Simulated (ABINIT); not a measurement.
# Single-point calculation of MgSi

The run: single-point calculation of MgSi (P4/mmm, 2 atoms in the cell). Method and program: Kohn-Sham DFT of a periodic cell, LDA, HGH LDA, no spin polarisation (ABINIT 10.8.3).

The structure derives from a Materials Project entry.

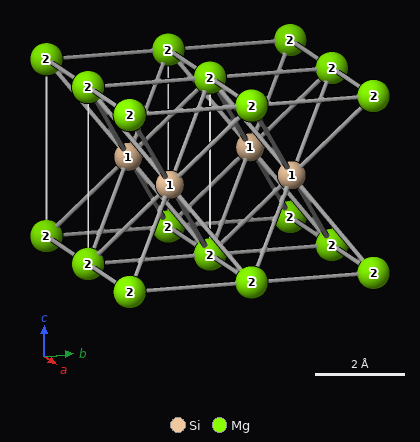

The input geometry (ball-and-stick view of the cell of the calculation, repeated 2 × 2 × 1, seen slightly off an axis; atoms are numbered from 1 in the order of the input).

### Summary

```tsv
quantity	value
outcome	converged
space group (tolerance 0.01 Å)	P4/mmm (123)
electrons treated	6
free energy	−132.3094 eV
Fermi energy	8.178 eV
gap on the k-point mesh	none (metallic)
pressure	−4.71 GPa
largest force (length of the vector)	under 0.001 eV/Å
hardware	1 thread of Intel Xeon (Sapphire Rapids), 32 GiB of memory available, shared host
wall time	1.8 s
peak memory	0.06 GiB
```

### Input file
```
# Pseudopotentials
pp_dirpath "./"
pseudos "Si.hgh, Mg.hgh"

# Structure
acell 3*1.0
rprim
     5.4960681225     0.0000000000     0.0000000000
     0.0000000000     5.4960681225     0.0000000000
     0.0000000000     0.0000000000     7.7543532024
ntypat 2
znucl 14 12
natom 2
typat 1 2
xcart
     2.7480340613     2.7480340613     3.8771766012
     0.0000000000     0.0000000000     0.0000000000

# Plane-wave basis
ecut 14.0

# k points
kptopt 1
ngkpt 7 7 5
nshiftk 1
shiftk 0.0 0.0 0.0

# Exchange and correlation
ixc 7

# Bands and occupations
nband 7
occopt 3
tsmear 0.00183747

# SCF cycle
nstep 100
tolvrs 1.0e-10

# Output
iomode 3
prtwf 0
prtden 0
prteig 0
prtebands 0
```

Launch command:
```bash
abinit run.abi > log 2>&1
```

### The program's output
```
.Version 10.8.3 of ABINIT
 Symmetries : space group P4/m m m (#123); Bravais tP (primitive tetrag.)
================================================================================
 Values of the parameters that define the memory need of the present run
     intxc =       0    ionmov =       0      iscf =       7    lmnmax =       3
     lnmax =       3     mgfft =      30  mpssoang =       2    mqgrid =    3001
     natom =       2  nloc_mem =       1    nspden =       1   nspinor =       1
    nsppol =       1      nsym =      16    n1xccc =       0    ntypat =       2
    occopt =       3   xclevel =       1
       mpw =         605          nfft =       12000          nkpt =          30
================================================================================
================================================================================

--------------------------------------------------------------------------------
------------- Echo of variables that govern the present computation ------------
--------------------------------------------------------------------------------
 -outvars: echo values of preprocessed input variables --------
            acell      1.0000000000E+00  1.0000000000E+00  1.0000000000E+00 Bohr
              amu      2.80855000E+01  2.43050000E+01
             ecut      1.40000000E+01 Hartree
              ixc           7
         kptrlatt        7    0    0      0    7    0      0    0    5
          kptrlen      3.84724769E+01
            natom           2
            nband           7
            ngfft          20      20      30
             nkpt          30
            nstep         100
             nsym          16
           ntypat           2
           occopt           3
           prtden           0
        prtebands           0
           prteig           0
            prtwf           0
            rprim      5.4960681225E+00  0.0000000000E+00  0.0000000000E+00
                       0.0000000000E+00  5.4960681225E+00  0.0000000000E+00
                       0.0000000000E+00  0.0000000000E+00  7.7543532024E+00
          spgroup         123
           tolvrs      1.00000000E-10
           tsmear      1.83747000E-03 Hartree
            typat      1  2
           xangst      1.4541969990E+00  1.4541969990E+00  2.0517134986E+00
                       2.6459115940E-11  2.6459115940E-11  0.0000000000E+00
            xcart      2.7480340613E+00  2.7480340613E+00  3.8771766012E+00
                       5.0000482661E-11  5.0000482661E-11  0.0000000000E+00
             xred      5.0000000001E-01  5.0000000001E-01  5.0000000000E-01
                       9.0975005307E-12  9.0975005307E-12  0.0000000000E+00
            znucl       14.00000   12.00000

================================================================================

 chkinp: Checking input parameters for consistency.

================================================================================
== DATASET  1 ==================================================================

--- !DatasetInfo
iteration_state: {dtset: 1, }
dimensions: {natom: 2, nkpt: 30, mband: 7, nsppol: 1, nspinor: 1, nspden: 1, mpw: 605, }
cutoff_energies: {ecut:  14.0, pawecutdg:  -1.0, }
electrons: {nelect:   6.00000000E+00, charge:   0.00000000E+00, occopt:   3.00000000E+00, tsmear:   1.83747000E-03, }
meta: {optdriver: 0, ionmov: 0, optcell: 0, iscf: 7, paral_kgb: 0, }
...

 Exchange-correlation functional for the present dataset will be:
  LDA: Perdew-Wang 92 LSD fit to Ceperley-Alder data - ixc=7
  J.P.Perdew and Y.Wang, PRB 45, 13244 (1992)

 Real(R)+Recip(G) space primitive vectors, cartesian coordinates (Bohr,Bohr^-1):
 R(1)=  5.4960681  0.0000000  0.0000000  G(1)=  0.1819483  0.0000000  0.0000000
 R(2)=  0.0000000  5.4960681  0.0000000  G(2)=  0.0000000  0.1819483  0.0000000
 R(3)=  0.0000000  0.0000000  7.7543532  G(3)=  0.0000000  0.0000000  0.1289598
 Unit cell volume ucvol=  2.3423392E+02 bohr^3
 Angles (23,13,12)=  9.00000000E+01  9.00000000E+01  9.00000000E+01 degrees

 getcut: wavevector=  0.0000  0.0000  0.0000  ngfft=  20  20  30
         ecut(hartree)=     14.000   => boxcut(ratio)=   2.16047

--- Pseudopotential description ------------------------------------------------
- pspini: atom type   1  psp file is ./Si.hgh
    3    1    1    0      2001   0.00000      pspcod,pspxc,lmax,lloc,mmax,r2well

 pspatm : COMMENT -
  the projectors are not normalized,
  so that the KB energies are not consistent with
  definition in PRB44, 8503 (1991).
  However, this does not influence the results obtained hereafter.

- pspini: atom type   2  psp file is ./Mg.hgh
    3    1    1    0      2001   0.00000      pspcod,pspxc,lmax,lloc,mmax,r2well

 pspatm : COMMENT -
  the projectors are not normalized,
  so that the KB energies are not consistent with
  definition in PRB44, 8503 (1991).
  However, this does not influence the results obtained hereafter.

  -7.27815051E+01                                ecore*ucvol(ha*bohr**3)
--------------------------------------------------------------------------------

================================================================================

--- !BeginCycle
iteration_state: {dtset: 1, }
solver: {iscf: 7, nstep: 100, nline: 4, wfoptalg: 0, }
tolerances: {tolvrs: 1.00E-10, }
...

     iter   Etot(hartree)      deltaE(h)  residm     vres2
 ETOT  1  -4.8592859852886    -4.859E+00 3.496E-02 4.230E+00
 ETOT  2  -4.8622666712415    -2.981E-03 2.918E-03 6.821E-02
 ETOT  3  -4.8622807124853    -1.404E-05 3.734E-04 9.120E-04
 ETOT  4  -4.8622808682112    -1.557E-07 2.837E-04 4.942E-05
 ETOT  5  -4.8622808796488    -1.144E-08 3.362E-04 2.651E-07
 ETOT  6  -4.8622808797181    -6.930E-11 1.997E-04 1.426E-09
 ETOT  7  -4.8622808797185    -4.352E-13 1.579E-04 1.636E-11

 At SCF step    7       vres2   =  1.64E-11 < tolvrs=  1.00E-10 =>converged.

 Cartesian components of stress tensor (hartree/bohr^3)
  sigma(1 1)=  1.87324779E-04  sigma(3 2)=  0.00000000E+00
  sigma(2 2)=  1.87324779E-04  sigma(3 1)=  0.00000000E+00
  sigma(3 3)=  1.05897447E-04  sigma(2 1)=  0.00000000E+00

--- !ResultsGS
iteration_state: {dtset: 1, }
comment   : Summary of ground state results
lattice_vectors:
- [  5.4960681,   0.0000000,   0.0000000, ]
- [  0.0000000,   5.4960681,   0.0000000, ]
- [  0.0000000,   0.0000000,   7.7543532, ]
lattice_lengths: [   5.49607,    5.49607,    7.75435, ]
lattice_angles: [ 90.000,  90.000,  90.000, ] # degrees, (23, 13, 12)
lattice_volume:   2.3423392E+02
convergence: {deltae: -4.352E-13, res2:  1.636E-11, residm:  1.579E-04, diffor: null, }
etotal    :  -4.86228088E+00
entropy   :   0.00000000E+00
fermie    :   3.00539648E-01
cartesian_stress_tensor: # hartree/bohr^3
- [  1.87324779E-04,   0.00000000E+00,   0.00000000E+00, ]
- [  0.00000000E+00,   1.87324779E-04,   0.00000000E+00, ]
- [  0.00000000E+00,   0.00000000E+00,   1.05897447E-04, ]
pressure_GPa:  -4.7127E+00
xred      :
- [  5.0000E-01,   5.0000E-01,   5.0000E-01, Si]
- [  9.0975E-12,   9.0975E-12,   0.0000E+00, Mg]
cartesian_forces: # hartree/bohr
- [ -0.00000000E+00,  -0.00000000E+00,  -0.00000000E+00, ]
- [ -0.00000000E+00,  -0.00000000E+00,  -0.00000000E+00, ]
force_length_stats: {min:   0.00000000E+00, max:   0.00000000E+00, mean:   0.00000000E+00, }
...

 Integrated electronic density in atomic spheres:
 ------------------------------------------------
 Atom  Sphere_radius  Integrated_density
    1        2.00000          1.65832994
    2        2.00000          0.38040120
================================================================================

 ----iterations are completed or convergence reached----

 Mean square residual over all n,k,spin=   89.407E-08; max=  15.786E-05
 reduced coordinates (array xred) for    2 atoms
       0.500000000009      0.500000000009      0.500000000000
       0.000000000009      0.000000000009      0.000000000000
 rms dE/dt=  0.0000E+00; max dE/dt=  0.0000E+00; dE/dt below (all hartree)
    1       0.000000000000      0.000000000000      0.000000000000
    2       0.000000000000      0.000000000000      0.000000000000

 cartesian coordinates (angstrom) at end:
    1      1.45419699903863     1.45419699903863     2.05171349860948
    2      0.00000000002646     0.00000000002646     0.00000000000000

 cartesian forces (hartree/bohr) at end:
    1     -0.00000000000000    -0.00000000000000    -0.00000000000000
    2     -0.00000000000000    -0.00000000000000    -0.00000000000000
 frms,max,avg= 0.0000000E+00 0.0000000E+00   0.000E+00  0.000E+00  0.000E+00 h/b

 cartesian forces (eV/Angstrom) at end:
    1     -0.00000000000000    -0.00000000000000    -0.00000000000000
    2     -0.00000000000000    -0.00000000000000    -0.00000000000000
 frms,max,avg= 0.0000000E+00 0.0000000E+00   0.000E+00  0.000E+00  0.000E+00 e/A
 length scales=  1.000000000000  1.000000000000  1.000000000000 bohr
              =  0.529177210544  0.529177210544  0.529177210544 angstroms
 Fermi (or HOMO) energy (hartree) =   0.30054   Average Vxc (hartree)=  -0.33120
 Eigenvalues (hartree) for nkpt=  30  k points:
 kpt#   1, nband=  7, wtk=  0.00408, kpt=  0.0000  0.0000  0.0000 (reduced coord)
  -0.11186    0.19822    0.26584    0.45851    0.45851    0.50499    0.60357
      occupation numbers for kpt#   1
   2.00000    2.00000    2.00000    0.00000    0.00000    0.00000    0.00000
 prteigrs : prtvol=0 or 1, do not print more k-points.

--- !EnergyTerms
iteration_state     : {dtset: 1, }
comment             : Components of total free energy in Hartree
kinetic             :  1.93501887318271E+00
hartree             :  2.41249864523891E-01
xc                  : -1.64723407098327E+00
Ewald energy        : -5.60391572514816E+00
psp_core            : -3.10721453380167E-01
local_psp           : -4.35797329196559E-01
non_local_psp       :  9.59266382875316E-01
internal            : -4.86213345812624E+00
'-kT*entropy'       : -1.47421592292731E-04
total_energy        : -4.86228087971853E+00
total_energy_eV     : -1.32309403054469E+02
band_energy         :  7.93645535762070E-01
...

 Cartesian components of stress tensor (hartree/bohr^3)
  sigma(1 1)=  1.87324779E-04  sigma(3 2)=  0.00000000E+00
  sigma(2 2)=  1.87324779E-04  sigma(3 1)=  0.00000000E+00
  sigma(3 3)=  1.05897447E-04  sigma(2 1)=  0.00000000E+00

-Cartesian components of stress tensor (GPa)         [Pressure= -4.7127E+00 GPa]
- sigma(1 1)=  5.51128529E+00  sigma(3 2)=  0.00000000E+00
- sigma(2 2)=  5.51128529E+00  sigma(3 1)=  0.00000000E+00
- sigma(3 3)=  3.11561045E+00  sigma(2 1)=  0.00000000E+00

== END DATASET(S) ==============================================================
================================================================================

 -outvars: echo values of variables after computation  --------
            acell      1.0000000000E+00  1.0000000000E+00  1.0000000000E+00 Bohr
           etotal     -4.8622808797E+00
            fcart     -0.0000000000E+00 -0.0000000000E+00 -0.0000000000E+00
                      -0.0000000000E+00 -0.0000000000E+00 -0.0000000000E+00
            rprim      5.4960681225E+00  0.0000000000E+00  0.0000000000E+00
                       0.0000000000E+00  5.4960681225E+00  0.0000000000E+00
                       0.0000000000E+00  0.0000000000E+00  7.7543532024E+00
           strten      1.8732477948E-04  1.8732477948E-04  1.0589744672E-04
                       0.0000000000E+00  0.0000000000E+00  0.0000000000E+00
           xangst      1.4541969990E+00  1.4541969990E+00  2.0517134986E+00
                       2.6459115940E-11  2.6459115940E-11  0.0000000000E+00
             xred      5.0000000001E-01  5.0000000001E-01  5.0000000000E-01
                       9.0975005307E-12  9.0975005307E-12  0.0000000000E+00
 Calculation completed.
```
